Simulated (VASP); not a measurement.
# Run report: CoO, band-structure run (part 1 of 2)

CoO (4 atoms in the cell), computed with Kohn-Sham DFT of a periodic cell, PBE, VASP PAW PBE potentials, recommended, spin-polarised (VASP 6.6.1).

The structure derives from an entry of the Crystallography Open Database.

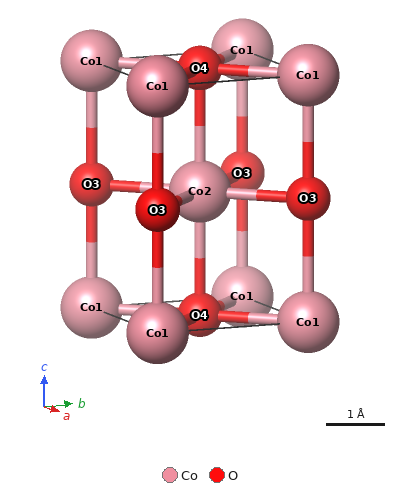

Fig. 1: The structure as given in the input (ball-and-stick view of the cell of the calculation, seen slightly off an axis; atoms are numbered from 1 in the order of the input). An atom can appear more than once, as a periodic image.

INCAR:
```
SYSTEM = CoO
ALGO = Normal
EDIFF = 1E-7
ENCUT = 520
GGA = PE
ISIF = 2
ISMEAR = 0
ISPIN = 2
LASPH = .TRUE.
LCHARG = .FALSE.
LMAXMIX = 4
LORBIT = 11
LREAL = .FALSE.
LWAVE = .FALSE.
MAGMOM = 3 -3 0 0
NELM = 150
PREC = Accurate
SIGMA = 0.02
```

KPOINTS:
```
k-points
0
G
  2 2 2
  0 0 0
```

KPOINTS_OPT:
```
path GXMGZRAZ,XR,MA
15
line-mode
reciprocal
 0.0000000000  0.0000000000  0.0000000000  G
 0.0000000000  0.5000000000  0.0000000000  X

 0.0000000000  0.5000000000  0.0000000000  X
 0.5000000000  0.5000000000  0.0000000000  M

 0.5000000000  0.5000000000  0.0000000000  M
 0.0000000000  0.0000000000  0.0000000000  G

 0.0000000000  0.0000000000  0.0000000000  G
 0.0000000000  0.0000000000  0.5000000000  Z

 0.0000000000  0.0000000000  0.5000000000  Z
 0.0000000000  0.5000000000  0.5000000000  R

 0.0000000000  0.5000000000  0.5000000000  R
 0.5000000000  0.5000000000  0.5000000000  A

 0.5000000000  0.5000000000  0.5000000000  A
 0.0000000000  0.0000000000  0.5000000000  Z

 0.0000000000  0.5000000000  0.0000000000  X
 0.0000000000  0.5000000000  0.5000000000  R

 0.5000000000  0.5000000000  0.0000000000  M
 0.5000000000  0.5000000000  0.5000000000  A
```

POSCAR:
```
CoO                                     
1.0
    0.0000000000      2.0390511555     -2.0390511555
   -0.0000000000      2.0390511555      2.0390511555
    4.3897838893     -0.0000000000      0.0000000000
  Co              O             
     2     2
Direct
     0.0000000000000000    0.0000000000000000    0.0000000000000000
     0.5000000000000000    0.5000000000000000    0.5000000000000000
     0.0000000000000000    0.0000000000000000    0.5000000000000000
     0.5000000000000000    0.5000000000000000    0.0000000000000000
```

Machine: 1 thread of Intel Xeon (Sapphire Rapids), 360 GiB of memory available, shared host.

Run as:
```bash
cat potpaw_PBE.64/Co/POTCAR potpaw_PBE.64/O/POTCAR > POTCAR
mpirun -np 1 vasp_std > vasp.out
```

OSZICAR:
```
N       E                     dE             d eps       ncg     rms          rms(c)
DAV:   1     0.257095936253E+03    0.25710E+03   -0.14513E+04   464   0.196E+03
DAV:   2     0.554834975872E+00   -0.25654E+03   -0.23802E+03   483   0.402E+02
DAV:   3    -0.296192556395E+02   -0.30174E+02   -0.28991E+02   502   0.157E+02
DAV:   4    -0.307472736568E+02   -0.11280E+01   -0.11116E+01   563   0.316E+01
DAV:   5    -0.308014469669E+02   -0.54173E-01   -0.53506E-01   581   0.576E+00    0.239E+01
DAV:   6    -0.287707217367E+02    0.20307E+01   -0.62733E+01   608   0.109E+02    0.250E+01
DAV:   7    -0.260692434333E+02    0.27015E+01   -0.15945E+01   660   0.736E+01    0.911E+00
DAV:   8    -0.262239827307E+02   -0.15474E+00   -0.14230E+00   493   0.109E+01    0.487E+00
DAV:   9    -0.262202032581E+02    0.37795E-02   -0.12247E-01   612   0.533E+00    0.198E+00
DAV:  10    -0.262527899693E+02   -0.32587E-01   -0.44115E-02   582   0.327E+00    0.918E-01
[... 204 further cycles ...]
DAV:   9     0.564556206389E+03   -0.10093E-07      336
       N       E                     dE             ncg
DAV:   1     0.549554485970E+04   -0.35176E+04      236
DAV:   2     0.482232570191E+04   -0.67322E+03      228
DAV:   3     0.474522564293E+04   -0.77100E+02      261
DAV:   4     0.474242808979E+04   -0.27976E+01      264
DAV:   5     0.474233728924E+04   -0.90801E-01      312
DAV:   6     0.474233464543E+04   -0.26438E-02      280
DAV:   7     0.474233452066E+04   -0.12476E-03      336
DAV:   8     0.474233451735E+04   -0.33072E-05      264
DAV:   9     0.474233451734E+04   -0.15507E-07      176
```

Parts of OUTCAR:
```
SYSTEM = CoO
   EDIFF = 1E-7
   ENCUT = 520
   GGA = PE
   ISIF = 2
   ISMEAR = 0
   ISPIN = 2
   LASPH = .TRUE.
   LORBIT = 11
   LREAL = .FALSE.
   NELM = 150
   PREC = Accurate

 ion  position               nearest neighbor table
   1  0.000  0.000  0.000-   4 2.04   4 2.04   4 2.04   4 2.04   3 2.19   3 2.19   2 3.00   2 3.00
                             2 3.00   2 3.00   2 3.00   2 3.00   2 3.00   2 3.00
   2  0.500  0.500  0.500-   3 2.04   3 2.04   3 2.04   3 2.04   4 2.19   4 2.19   1 3.00   1 3.00
                             1 3.00   1 3.00   1 3.00   1 3.00   1 3.00   1 3.00
   3  0.000  0.000  0.500-   2 2.04   2 2.04   2 2.04   2 2.04   1 2.19   1 2.19
   4  0.500  0.500  0.000-   1 2.04   1 2.04   1 2.04   1 2.04   2 2.19   2 2.19

  LATTYP: Found a simple tetragonal cell.
 ALAT       =     2.8836537985
 C/A-ratio  =     1.5222992065

  Lattice vectors:

 A1 = (   0.0000000000,   2.0390511555,  -2.0390511555)
 A2 = (   0.0000000000,   2.0390511555,   2.0390511555)
 A3 = (   4.3897838893,   0.0000000000,   0.0000000000)

Analysis of symmetry for initial positions (statically):
=====================================================================
 Subroutine PRICEL returns following result:

  LATTYP: Found a body centered tetragonal cell.
 ALAT       =     2.8836537985
 C/A-ratio  =     1.5222992065

  Lattice vectors:

 A1 = (  -2.1948919447,   0.0000000000,  -2.0390511555)
 A2 = (  -2.1948919446,   0.0000000000,   2.0390511555)
 A3 = (   2.1948919446,   2.0390511555,   0.0000000000)

   2 primitive cells build up your supercell.

 Routine SETGRP: Setting up the symmetry group for a
 simple tetragonal supercell.

 Subroutine GETGRP returns: Found 16 space group operations
 (whereof 16 operations were pure point group operations)
 out of a pool of 16 trial point group operations.

The static configuration has the point symmetry D_4h.

Analysis of symmetry for dynamics (positions and initial velocities):
=====================================================================
 Subroutine PRICEL returns following result:

  LATTYP: Found a body centered tetragonal cell.
 ALAT       =     2.8836537985
 C/A-ratio  =     1.5222992065

  Lattice vectors:

 A1 = (  -2.1948919447,   0.0000000000,  -2.0390511555)
 A2 = (  -2.1948919446,   0.0000000000,   2.0390511555)
 A3 = (   2.1948919446,   2.0390511555,   0.0000000000)

   2 primitive cells build up your supercell.

 Routine SETGRP: Setting up the symmetry group for a
 simple tetragonal supercell.

 Subroutine GETGRP returns: Found 16 space group operations
 (whereof 16 operations were pure point group operations)
 out of a pool of 16 trial point group operations.

The dynamic configuration has the point symmetry D_4h.

Analysis of structural, dynamic, and magnetic symmetry:
=====================================================================
 Subroutine PRICEL returns following result:

  LATTYP: Found a body centered tetragonal cell.
 ALAT       =     2.8836537985
 C/A-ratio  =     1.5222992065

  Lattice vectors:

 A1 = (  -2.1948919447,   0.0000000000,  -2.0390511555)
 A2 = (  -2.1948919446,   0.0000000000,   2.0390511555)
 A3 = (   2.1948919446,   2.0390511555,   0.0000000000)

   2 primitive cells build up your supercell.

 Routine SETGRP: Setting up the symmetry group for a
 simple tetragonal supercell.

 Subroutine GETGRP returns: Found 16 space group operations
 (whereof 16 operations were pure point group operations)
 out of a pool of 16 trial point group operations.

The overall configuration has the point symmetry D_4h.

 Subroutine INISYM returns: Found 16 space group operations
 (whereof 16 operations are pure point group operations),
 and found     2 'primitive' translations

----------------------------------------------------------------------------------------

                                     Primitive cell

  volume of cell :      18.2515

  direct lattice vectors                    reciprocal lattice vectors
    -2.194891945  0.000000000 -2.039051156    -0.227801647  0.245212092 -0.245212092
    -2.194891945  0.000000000  2.039051156    -0.227801647  0.245212092  0.245212092
     2.194891945  2.039051156  0.000000000     0.000000000  0.490424184  0.000000000

  length of vectors
     2.995877211  2.995877211  2.995877211     0.414911473  0.414911473  0.490424184

  position of ions in fractional coordinates (direct lattice)
     0.000000000  0.000000000  0.000000000
     0.500000000  0.500000000  0.000000000

  ion indices of the primitive-cell ions
   primitive index   ion index
                 1           1
                 2           3

----------------------------------------------------------------------------------------

 KPOINTS: k-points

Automatic generation of k-mesh.
 Grid dimensions read from file:
 generate k-points for:    2    2    2

 Generating k-lattice:

  Cartesian coordinates                     Fractional coordinates (reciprocal lattice)
     0.000000000  0.122606046 -0.122606046     0.500000000  0.000000000  0.000000000
     0.000000000  0.122606046  0.122606046     0.000000000  0.500000000  0.000000000
     0.113900824  0.000000000  0.000000000     0.000000000  0.000000000  0.500000000

  Length of vectors
     0.173391133  0.173391133  0.113900824

  Shift w.r.t. Gamma in fractional coordinates (k-lattice)
     0.000000000  0.000000000  0.000000000

 Subroutine IBZKPT returns following result:
 ===========================================

 Found      6 irreducible k-points:

 Following reciprocal coordinates:
            Coordinates               Weight
  0.000000  0.000000  0.000000      1.000000
  0.500000  0.000000  0.000000      2.000000
  0.500000  0.500000  0.000000      1.000000
  0.000000  0.000000  0.500000      1.000000
  0.500000  0.000000  0.500000      2.000000
  0.500000  0.500000  0.500000      1.000000
   k-points           NKPTS =      6   k-points in BZ     NKDIM =      6   number of bands    NBANDS=     19
   number of dos      NEDOS =    301   number of ions     NIONS =      4
   total plane-waves  NPLWV =  20736
   dimension x,y,z NGX =    24 NGY =   24 NGZ =   36
   dimension x,y,z NGXF=    48 NGYF=   48 NGZF=   72
   ions per type =               2   2
   NGX,Y,Z   is equivalent  to a cutoff of  13.84, 13.84, 13.63 a.u.
   NGXF,Y,Z  is equivalent  to a cutoff of  27.67, 27.67, 27.27 a.u.
 SYSTEM =  CoO
   PREC   = accura    normal or accurate (medium, high low for compatibility)
   ISTART =      0    job   : 0-new  1-cont  2-samecut
   ICHARG =      2    charge: 1-file 2-atom 10-const
   ISPIN  =      2    spin polarized calculation?
   LNONCOLLINEAR =      F non collinear calculations
   LSORBIT =      F    spin-orbit coupling
   LASPH  =      T    aspherical Exc in radial PAW
   ENCUT  =  520.0 eV  38.22 Ry    6.18 a.u.   5.36  5.36  8.16*2*pi/ulx,y,z
   NELM   =    150;   NELMIN=  2; NELMDL= -5     # of ELM steps
   EDIFF  = 0.1E-06   stopping-criterion for ELM
   LREAL  =      F    real-space projection
   EDIFFG = 0.1E-05   stopping-criterion for IOM
   NSW    =      0    number of steps for IOM
   IBRION =     -1    ionic relax: 0-MD 1-quasi-New 2-CG
   NFREE  =      0    steps in history (QN), initial steepest desc. (CG)
   ISIF   =      2    stress and relaxation
   ISYM   =      2    0-nonsym 1-usesym 2-fastsym
   POTIM  = 0.5000    time-step for ionic-motion
   TEBEG  =    0.0;   TEEND  =   0.0 temperature during run
   PSTRESS=    0.0 pullay stress
   NELECT =      30.0000    total number of electrons
   NUPDOWN=      -1.0000    fix difference up-down
   EMIN   =  10.00;   EMAX   =-10.00  energy-range for DOS
   EFERMI =   0.00;   METHOD = LEGACY
   ISMEAR =     0;   SIGMA  =   0.02  broadening in eV -4-tet -1-fermi 0-gaus
   EFERMI_NEDOS =   21; number of points for ismear=-14 and -15
   IALGO  =     38    algorithm
   IMIX   =      4    mixing-type and parameters
     AMIX     =   0.40;   BMIX     =  1.00
     AMIX_MAG =   1.60;   BMIX_MAG =  1.00
  volume/ion in A,a.u.               =       9.13        61.58
  Fermi-wavevector in a.u.,A,eV,Ry     =   1.533459  2.897817 31.994046  2.351496
  Thomas-Fermi vector in A             =   2.640523
   LORBIT       =     11    0 simple, 1 ext, 2 COOP (PROOUT), +10 PAW based schemes
   GGA     = PE    functional components
   LHFCALC =     F    Hartree Fock is set to
   AEXX    =    0.0000 exact exchange contribution
   IVDW    =     0    specifies the selected vdW correction
   LEPSILON=     F    determine dielectric tensor
   LRPA    =     F    only Hartree local field effects (RPA)
 spin polarized calculation
 Gauss-broadening in eV      SIGMA  =   0.02
  energy-cutoff  :      520.00
  volume of cell :       36.50
 maximum number of plane-waves:      1000
 NGX is ok and might be reduce to    24
   NGX = 11   NGY = 11   NGZ = 17

 number of electron      30.0000001 magnetization      -0.0000000

 number of electron      30.0000001 magnetization       0.0000000

 Free energy of the ion-electron system (eV)
  ---------------------------------------------------
  ext. energy  EPLUGINS =         0.00000000
  ---------------------------------------------------
  free energy    TOTEN  =       -26.26447408 eV

  energy without entropy =      -26.26447408  energy(sigma->0) =      -26.26447408

 E-fermi :   8.9496     XC(G=0): -12.7065     alpha+bet :-14.6414

 val. band max:        8.8356596358   @ k =   0.5000   0.5000   0.0000
 cond. band min:       9.2284790128   @ k =   0.5000   0.0000   0.0000
 fundamental gap:      0.3928193770
 Fermi energy:         8.9496159851

 spin component 1
```

The PBE band structure behind this (4 atoms in its input) took 63 s of wall time on one MPI rank of Intel Xeon Platinum 8488C (Sapphire Rapids). The machine was shared with other jobs, which can slow a run.
